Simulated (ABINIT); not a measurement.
# Converging GW for GaS (P6_3/mmc) in ABINIT, part 2 of 2

What does each rung of G0W0 on GaS (P6_3/mmc) cost, and what does it buy?

ABINIT 10.8.3; PBE and many-body steps on it, plane waves. Known limits of the many-body steps: not at the basis limit; no spin-orbit coupling; coarse k mesh.

So far. Step 3 (Screening, 3×3×1 mesh, 133 bands, screening to 50.9 eV): Local fields lower ε∞ by 10 %. On a Γ-centred mesh this coarse the value itself is usually too large, while a short band sum pulls it down. Step 4 (133 bands, 50.9 eV): The gap on the mesh goes from 1.64 eV to 2.71 eV, a correction of +1.07 eV.

## Step 6: 175 bands, 67.5 eV

This step: G0W0 on PBE, plane waves, norm-conserving pseudopotentials.

run.abi reads:

```
acell 3*1.0 Angstrom
rprim 
  3.585000000019 -0.000000000004 0.000000000000
  -1.792500000006 3.104701072586 0.000000000000
  0.000000000000 0.000000000000 15.500000000000
ntypat 2
znucl 31 16
natom 8
typat 1 1 1 1 2 2 2 2
xred 
  0.333333333333 0.666666666667 0.170000000000
  0.666666666667 0.333333333333 0.670000000000
  0.333333333333 0.666666666667 0.330000000000
  0.666666666667 0.333333333333 0.830000000000
  0.333333333333 0.666666666667 0.600000000000
  0.666666666667 0.333333333333 0.100000000000
  0.333333333333 0.666666666667 0.900000000000
  0.666666666667 0.333333333333 0.400000000000
pp_dirpath "pseudos"
pseudos "Ga.upf, S.upf"
ecut 45
ngkpt 3 3 1
nshiftk 1
shiftk 0 0 0
kptopt 1
chksymbreak 0
istwfk *1
occopt 1
irdwfk 1
optdriver 4
nband 175
gwcalctyp 0
ecutsigx 45
symsigma 1
nkptgw 1
kptgw 
  0.0000000000 0.0000000000 0.0000000000
bdgw 
  52 56
ecuteps 2.48
irdscr 1
ppmodel 1
indata_prefix "in"
outdata_prefix "out"
tmpdata_prefix "tmp"
```

Started as:

```console
$ OMP_NUM_THREADS=1 mpirun -n 8 abinit run.abi > log
```

Numbers of over 12 decimals in the logs are rounded to 6 here.

The log of the run:

```text
.Version 10.8.3 of ABINIT. v10.8.2 released Aug 2026.

 Symmetries : space group P6_3/m m c (#194); Bravais hP (primitive hexag.)
[... echo of the input left out ...]
== DATASET  1 ==================================================================
-   mpi_nproc: 8, omp_nthreads: 1 (-1 if OMP is not activated)

--- !DatasetInfo
iteration_state: {dtset: 1, }
dimensions: {natom: 8, nkpt: 3, mband: 175, nsppol: 1, nspinor: 1, nspden: 1, mpw: 16842, }
cutoff_energies: {ecut:  45.0, pawecutdg:  -1.0, }
electrons: {nelect:   1.08000000E+02, charge:   0.00000000E+00, occopt:   1.00000000E+00, tsmear:   1.00000000E-02, }

 SIGMA: Calculation of the GW corrections

 Based on a program developped by R.W. Godby, V. Olevano, G. Onida, and L. Reining.
 Incorporated in ABINIT by V. Olevano, G.-M. Rignanese, and M. Torrent.
.Using double precision arithmetic ; gwpc =  8

[... cell and pseudopotentials left out ...]
--------------------------------------------------------------------------------

 ==== K-mesh for the wavefunctions ====
 Number of points in the irreducible wedge :     3
[... list of points left out ...]
 Together with 24 symmetry operations and time-reversal symmetry
 yields     9 points in the full Brillouin Zone.

 ==== Q-mesh for screening function ====
 Number of points in the irreducible wedge :     3
[... list of points left out ...]
 Together with 24 symmetry operations and time-reversal symmetry
 yields     9 points in the full Brillouin Zone.

 vcoul_init : cutoff-mode = AUXILIARY_FUNCTION
 q-points for optical limit:   1
     1)      0.000010    0.000020    0.000030
 setmesh: FFT mesh size selected  =    36x   36x  180
          total number of points  =       233280

 Number of electrons calculated from density =  108.0000; Expected =  108.0000
[...]
number of q-points in IBZ                           3
 number of symmetry operations                      24
 number of k-points in BZ                            9
 number of q-points in BZ                            9
 number of frequencies for dSigma/dE                 9
 frequency step for dSigma/dE [eV]                0.25
 number of omega for Sigma on real axis              0
 max omega for Sigma on real axis  [eV]           0.00
 zcut for avoiding poles [eV]                     0.10

 EPSILON^-1 parameters (SCR file):
 dimension of the eps^-1 matrix on file            231
 dimension of the eps^-1 matrix used               231
 number of plane-waves for wavefunctions         16751
 number of bands                                   175
 number of q-points in IBZ                           3
 number of frequencies                               2
 number of real frequencies                          1
 number of imag frequencies                          1

 matrix elements of self-energy operator (all in [eV])

 Perturbative Calculation

--- !SelfEnergy_ee
iteration_state: {dtset: 1, }
kpoint     : [   0.000,    0.000,    0.000, ]
spin       : 1
KS_gap     :    1.643
QP_gap     :    2.736
Delta_QP_KS:    1.093
data: !SigmaeeData |
     Band     E0 <VxcDFT>   SigX SigC(E0)      Z dSigC/dE  Sig(E)    E-E0       E
       52   3.104 -14.314 -17.624   2.769   0.779  -0.283 -14.736  -0.422   2.682
       53   3.104 -14.314 -17.624   2.769   0.779  -0.283 -14.736  -0.422   2.682
       54   4.529 -13.445 -15.735   1.855   0.787  -0.270 -13.787  -0.342   4.187
       55   6.172 -12.608  -8.033  -3.636   0.800  -0.250 -11.857   0.751   6.923
       56   6.873 -12.992  -8.246  -3.716   0.795  -0.258 -12.173   0.819   7.692

== END DATASET(S) ==============================================================
================================================================================

 -outvars: echo values of variables after computation  --------
           etotal      0.0000000000E+00
            nband         175
             nkpt           3
          spgroup         194
 [... the other variables as echoed above ...]

 Calculation completed.
```

Elapsed: 7 s, on 8 MPI ranks of Arm Neoverse V2, shared host; peak memory 2.2 GiB; 55 s of CPU time.

This step gave:

| Item | Value |
| --- | --- |
| G0W0 gap on the points computed | 2.736 eV |
| starting gap on the mesh | 1.643 eV |
| k of the valence top | 0, 0, 0 |
| k of the conduction bottom | 0, 0, 0 |
| Z at the valence top | 0.787 |
| Z at the conduction bottom | 0.8 |
| least direct G0W0 gap on the computed points | 2.736 eV |

Against G0W0 in ABINIT (3×3×1 mesh, 133 bands, screening to 50.9 eV, Godby-Needs plasmon pole), the gap moves by +0.027 eV.

## Step 7: Screening, 3×3×1 mesh, 240 bands, screening to 89.8 eV

This step: RPA screening on PBE, plane waves, norm-conserving pseudopotentials.

Changes to run.abi since step 6:

```diff
@@ -29,15 +29,8 @@
 irdwfk 1
-optdriver 4
-nband 175
-gwcalctyp 0
-ecutsigx 45
-symsigma 1
-nkptgw 1
-kptgw 
-  0.0000000000 0.0000000000 0.0000000000
-bdgw 
-  52 56
-ecuteps 2.48
-irdscr 1
-ppmodel 1
+optdriver 3
+nband 240
+ecuteps 3.3
+inclvkb 2
+awtr 1
+symchi 1
 indata_prefix "in"
```

The log of the run:

```text
.Version 10.8.3 of ABINIT. v10.8.2 released Aug 2026.

 Symmetries : space group P6_3/m m c (#194); Bravais hP (primitive hexag.)
[... echo of the input left out ...]
== DATASET  1 ==================================================================
-   mpi_nproc: 8, omp_nthreads: 1 (-1 if OMP is not activated)

--- !DatasetInfo
iteration_state: {dtset: 1, }
dimensions: {natom: 8, nkpt: 3, mband: 240, nsppol: 1, nspinor: 1, nspden: 1, mpw: 16842, }
cutoff_energies: {ecut:  45.0, pawecutdg:  -1.0, }
[...]
--------------------------------------------------------------------------------
[... chi0 elements left out ...]
 For q-point:  0.000010 0.000020 0.000030
  dielectric constant =   9.6669
  dielectric constant without local fields =  11.0505

  Average fulfillment of the sum rule on Im[epsilon] for q-point    1 :     39.68  [%]
[... wings left out ...]
  q-point number  2        q = ( 0.333333, 0.000000, 0.000000) [r.l.u.]
--------------------------------------------------------------------------------
[... chi0 elements left out ...]
  Average fulfillment of the sum rule on Im[epsilon] for q-point    2 :     37.80  [%]

 [... 1 further q-points ...]
```

Run time: 93 s. Hardware: 8 MPI ranks; peak memory 4.4 GiB; 12 min of CPU time.

Numbers from this step:

| Quantity | Value |
| --- | --- |
| ε∞ with local fields, on this mesh, along the program's q direction | 9.667 |
| the same without local fields | 11.05 |
| plasma frequency | 29.38 eV |
| plane waves in the screening matrix | 329 |

## Step 8: 240 bands, 89.8 eV

This step: G0W0 on PBE, plane waves, norm-conserving pseudopotentials.

Changes to run.abi since step 7:

```diff
@@ -29,8 +29,15 @@
 irdwfk 1
-optdriver 3
+optdriver 4
 nband 240
+gwcalctyp 0
+ecutsigx 45
+symsigma 1
+nkptgw 1
+kptgw 
+  0.0000000000 0.0000000000 0.0000000000
+bdgw 
+  52 56
 ecuteps 3.3
-inclvkb 2
-awtr 1
-symchi 1
+irdscr 1
+ppmodel 1
 indata_prefix "in"
```

The log of the run:

```text
.Version 10.8.3 of ABINIT. v10.8.2 released Aug 2026.

 Symmetries : space group P6_3/m m c (#194); Bravais hP (primitive hexag.)
[... echo of the input left out ...]
== DATASET  1 ==================================================================
-   mpi_nproc: 8, omp_nthreads: 1 (-1 if OMP is not activated)

--- !DatasetInfo
iteration_state: {dtset: 1, }
dimensions: {natom: 8, nkpt: 3, mband: 240, nsppol: 1, nspinor: 1, nspden: 1, mpw: 16842, }
cutoff_energies: {ecut:  45.0, pawecutdg:  -1.0, }
[...]
54   4.529 -13.445 -15.735   1.631   0.785  -0.274 -13.963  -0.517   4.011
       55   6.172 -12.608  -8.033  -3.845   0.798  -0.253 -12.026   0.582   6.754
       56   6.873 -12.992  -8.246  -3.940   0.793  -0.261 -12.353   0.639   7.512

== END DATASET(S) ==============================================================
================================================================================

 -outvars: echo values of variables after computation  --------
           etotal      0.0000000000E+00
            nband         240
             nkpt           3
          spgroup         194
 [... the other variables as echoed above ...]

 Calculation completed.
```

Wall time 8.3 s (8 MPI ranks); peak memory 2.4 GiB; 65 s of CPU time.

This step gave:

- G0W0 gap on the points computed: 2.743 eV
- starting gap on the mesh: 1.643 eV
- k of the valence top: 0, 0, 0
- k of the conduction bottom: 0, 0, 0
- least direct G0W0 gap on the computed points: 2.743 eV

Against G0W0 in ABINIT (3×3×1 mesh, 175 bands, screening to 67.5 eV, Godby-Needs plasmon pole), the gap moves by +0.007 eV.

## Step 9: Screening, 3×3×1 mesh, 330 bands, screening to 116.7 eV

This step: RPA screening on PBE, plane waves, norm-conserving pseudopotentials.

Changes to run.abi since step 8:

```diff
@@ -29,15 +29,8 @@
 irdwfk 1
-optdriver 4
-nband 240
-gwcalctyp 0
-ecutsigx 45
-symsigma 1
-nkptgw 1
-kptgw 
-  0.0000000000 0.0000000000 0.0000000000
-bdgw 
-  52 56
-ecuteps 3.3
-irdscr 1
-ppmodel 1
+optdriver 3
+nband 330
+ecuteps 4.29
+inclvkb 2
+awtr 1
+symchi 1
 indata_prefix "in"
```

The log of the run:

```text
.Version 10.8.3 of ABINIT. v10.8.2 released Aug 2026.

 Symmetries : space group P6_3/m m c (#194); Bravais hP (primitive hexag.)
[... echo of the input left out ...]
== DATASET  1 ==================================================================
-   mpi_nproc: 8, omp_nthreads: 1 (-1 if OMP is not activated)

--- !DatasetInfo
iteration_state: {dtset: 1, }
dimensions: {natom: 8, nkpt: 3, mband: 330, nsppol: 1, nspinor: 1, nspden: 1, mpw: 16842, }
cutoff_energies: {ecut:  45.0, pawecutdg:  -1.0, }
[...]
--------------------------------------------------------------------------------
[... chi0 elements left out ...]
 For q-point:  0.000010 0.000020 0.000030
  dielectric constant =   9.6560
  dielectric constant without local fields =  11.0587

  Average fulfillment of the sum rule on Im[epsilon] for q-point    1 :     45.38  [%]
[... wings left out ...]
  q-point number  2        q = ( 0.333333, 0.000000, 0.000000) [r.l.u.]
--------------------------------------------------------------------------------
[... chi0 elements left out ...]
  Average fulfillment of the sum rule on Im[epsilon] for q-point    2 :     43.55  [%]

 [... 1 further q-points ...]
```

Elapsed: 2.3 min, on 8 MPI ranks; peak memory 4.8 GiB; 19 min of CPU time.

Numbers from this step:

```yaml
eps_infinity_with_local_fields_on_this_mesh_along_the_program_s_q_direction: 9.656
the_same_without_local_fields: 11.06
plasma_frequency: 29.38 eV
plane_waves_in_the_screening_matrix: 501
```

## Step 10: 330 bands, 116.7 eV

This step: G0W0 on PBE, plane waves, norm-conserving pseudopotentials.

Changes to run.abi since step 9:

```diff
@@ -29,8 +29,15 @@
 irdwfk 1
-optdriver 3
+optdriver 4
 nband 330
+gwcalctyp 0
+ecutsigx 45
+symsigma 1
+nkptgw 1
+kptgw 
+  0.0000000000 0.0000000000 0.0000000000
+bdgw 
+  52 56
 ecuteps 4.29
-inclvkb 2
-awtr 1
-symchi 1
+irdscr 1
+ppmodel 1
 indata_prefix "in"
```

The log of the run:

```text
.Version 10.8.3 of ABINIT. v10.8.2 released Aug 2026.

 Symmetries : space group P6_3/m m c (#194); Bravais hP (primitive hexag.)
[... echo of the input left out ...]
== DATASET  1 ==================================================================
-   mpi_nproc: 8, omp_nthreads: 1 (-1 if OMP is not activated)

--- !DatasetInfo
iteration_state: {dtset: 1, }
dimensions: {natom: 8, nkpt: 3, mband: 330, nsppol: 1, nspinor: 1, nspden: 1, mpw: 16842, }
cutoff_energies: {ecut:  45.0, pawecutdg:  -1.0, }
[...]
54   4.529 -13.445 -15.735   1.442   0.784  -0.276 -14.109  -0.664   3.865
       55   6.172 -12.608  -8.033  -4.035   0.797  -0.255 -12.178   0.430   6.602
       56   6.873 -12.992  -8.246  -4.135   0.792  -0.263 -12.508   0.484   7.357

== END DATASET(S) ==============================================================
================================================================================

 -outvars: echo values of variables after computation  --------
           etotal      0.0000000000E+00
            nband         330
             nkpt           3
          spgroup         194
 [... the other variables as echoed above ...]

 Calculation completed.
```

The job ended after 13 s (8 MPI ranks; peak memory 2.9 GiB; 99 s of CPU time).

Numbers from this step:

- G0W0 gap on the points computed: 2.737 eV
- starting gap on the mesh: 1.643 eV
- k of the valence top: 0, 0, 0
- k of the conduction bottom: 0, 0, 0
- least direct G0W0 gap on the computed points: 2.737 eV

Against G0W0 in ABINIT (3×3×1 mesh, 240 bands, screening to 89.8 eV, Godby-Needs plasmon pole), the gap moves by −0.006 eV.

## Step 11: Screening, 3×3×1 mesh, 454 bands, screening to 149.7 eV

This step: RPA screening on PBE, plane waves, norm-conserving pseudopotentials.

Changes to run.abi since step 10:

```diff
@@ -29,15 +29,8 @@
 irdwfk 1
-optdriver 4
-nband 330
-gwcalctyp 0
-ecutsigx 45
-symsigma 1
-nkptgw 1
-kptgw 
-  0.0000000000 0.0000000000 0.0000000000
-bdgw 
-  52 56
-ecuteps 4.29
-irdscr 1
-ppmodel 1
+optdriver 3
+nband 454
+ecuteps 5.5
+inclvkb 2
+awtr 1
+symchi 1
 indata_prefix "in"
```

The log of the run:

```text
.Version 10.8.3 of ABINIT. v10.8.2 released Aug 2026.

 Symmetries : space group P6_3/m m c (#194); Bravais hP (primitive hexag.)
[... echo of the input left out ...]
== DATASET  1 ==================================================================
-   mpi_nproc: 8, omp_nthreads: 1 (-1 if OMP is not activated)

--- !DatasetInfo
iteration_state: {dtset: 1, }
dimensions: {natom: 8, nkpt: 3, mband: 454, nsppol: 1, nspinor: 1, nspden: 1, mpw: 16842, }
cutoff_energies: {ecut:  45.0, pawecutdg:  -1.0, }
[...]
--------------------------------------------------------------------------------
[... chi0 elements left out ...]
 For q-point:  0.000010 0.000020 0.000030
  dielectric constant =   9.6552
  dielectric constant without local fields =  11.0650

  Average fulfillment of the sum rule on Im[epsilon] for q-point    1 :     52.10  [%]
[... wings left out ...]
  q-point number  2        q = ( 0.333333, 0.000000, 0.000000) [r.l.u.]
--------------------------------------------------------------------------------
[... chi0 elements left out ...]
  Average fulfillment of the sum rule on Im[epsilon] for q-point    2 :     50.29  [%]

 [... 1 further q-points ...]
```

Run time: 3.7 min. Hardware: 8 MPI ranks; peak memory 5.4 GiB; 30 min of CPU time.

Numbers from this step:

| Item | Value |
| --- | --- |
| ε∞ with local fields, on this mesh, along the program's q direction | 9.655 |
| the same without local fields | 11.06 |
| plasma frequency | 29.38 eV |
| plane waves in the screening matrix | 739 |

## Step 12: 454 bands, 149.7 eV

This step: G0W0 on PBE, plane waves, norm-conserving pseudopotentials.

Changes to run.abi since step 11:

```diff
@@ -29,8 +29,15 @@
 irdwfk 1
-optdriver 3
+optdriver 4
 nband 454
+gwcalctyp 0
+ecutsigx 45
+symsigma 1
+nkptgw 1
+kptgw 
+  0.0000000000 0.0000000000 0.0000000000
+bdgw 
+  52 56
 ecuteps 5.5
-inclvkb 2
-awtr 1
-symchi 1
+irdscr 1
+ppmodel 1
 indata_prefix "in"
```

The log of the run:

```text
.Version 10.8.3 of ABINIT. v10.8.2 released Aug 2026.

 Symmetries : space group P6_3/m m c (#194); Bravais hP (primitive hexag.)
[... echo of the input left out ...]
== DATASET  1 ==================================================================
-   mpi_nproc: 8, omp_nthreads: 1 (-1 if OMP is not activated)

--- !DatasetInfo
iteration_state: {dtset: 1, }
dimensions: {natom: 8, nkpt: 3, mband: 454, nsppol: 1, nspinor: 1, nspden: 1, mpw: 16842, }
cutoff_energies: {ecut:  45.0, pawecutdg:  -1.0, }
[...]
54   4.529 -13.445 -15.735   1.274   0.783  -0.277 -14.240  -0.795   3.734
       55   6.172 -12.608  -8.033  -4.193   0.796  -0.256 -12.304   0.304   6.476
       56   6.873 -12.992  -8.246  -4.300   0.791  -0.264 -12.639   0.352   7.225

== END DATASET(S) ==============================================================
================================================================================

 -outvars: echo values of variables after computation  --------
           etotal      0.0000000000E+00
            nband         454
             nkpt           3
          spgroup         194
 [... the other variables as echoed above ...]

 Calculation completed.
```

Wall time 24 s (8 MPI ranks); peak memory 3.8 GiB; 3.2 min of CPU time.

This step gave:

```
G0W0 gap on the points computed              : 2.742 eV
starting gap on the mesh                     : 1.643 eV
k of the valence top                         : 0, 0, 0
k of the conduction bottom                   : 0, 0, 0
least direct G0W0 gap on the computed points : 2.742 eV
```

Against G0W0 in ABINIT (3×3×1 mesh, 330 bands, screening to 116.7 eV, Godby-Needs plasmon pole), the gap moves by +0.005 eV.

## Step 13: Side by side

Times are wall times on 8 MPI ranks of Arm Neoverse V2, shared host, good to a factor of about two. A run's time includes the screening step that it read.

```csv
run,mesh,bands,screening cutoff (eV),DFT gap (eV),gap on the mesh (eV),direct (eV),ε∞ used,time
"133 bands, 50.9 eV",3×3×1,133,50.9,1.643,2.709,2.709,9.87,47 s
"175 bands, 67.5 eV",3×3×1,175,67.5,1.643,2.736,2.736,9.72,69 s
"240 bands, 89.8 eV",3×3×1,240,89.8,1.643,2.743,2.743,9.67,1.7 min
"330 bands, 116.7 eV",3×3×1,330,116.7,1.643,2.737,2.737,9.66,2.5 min
"454 bands, 149.7 eV",3×3×1,454,149.7,1.643,2.742,2.742,9.66,4.1 min
```

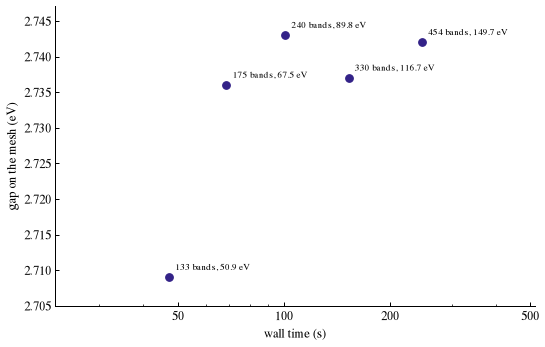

Result against wall time.

## Step 14: Outcome

```yaml
133_bands_50p9_ev: 2.709 eV
175_bands_67p5_ev: 2.736 eV
240_bands_89p8_ev: 2.743 eV
330_bands_116p7_ev: 2.737 eV
454_bands_149p7_ev: 2.742 eV
known_limits: not at the basis limit; no spin-orbit coupling; coarse k mesh
```

**Reading.** From the first rung to the last the gap moves by +0.03 eV for 5.2 times the time. The gap turns back along the series, so no limit is drawn from it. In the G0W0 runs levels were corrected at 1 k point alone, so a gap called «on the mesh» is the least over those, and an edge elsewhere would be missed. A denser mesh or path gives a starting gap of 1.58 eV: the GW mesh misses a band edge, so its gaps are not the fundamental one. The 3×3×1 mesh is coarse for this cell, which bears on the long-range parts of exchange and screening. The many-body steps are scalar-relativistic: spin-orbit coupling is not in them.

[Paths, hosts, dates, memory and timing lines, banners, echoed tables and standing remarks are left out of the program output.]

[Logs are printed without paths, hosts, clocks, repeated set-up lines and the standing remarks that a program may print on its own settings, such as how far it seeks lower states.]

[Runs of the session that timed out or met a known fault of the program may be left out.]

[Hosts, paths, dates, database ids (printed as entryN), source tags and the programs' standing remarks are cut or masked in the printed files.]

[G0W0 gaps are taken among the corrected bands and points alone; a level outside them can change the order at an edge.]

[Where the unnamed code stands beside ABINIT at settings called matched, ABINIT's density can come from a denser mesh and the files from another edition; pairs whose starting gaps differed by over 0.03 eV were left out, so agreement reads better than it is.]
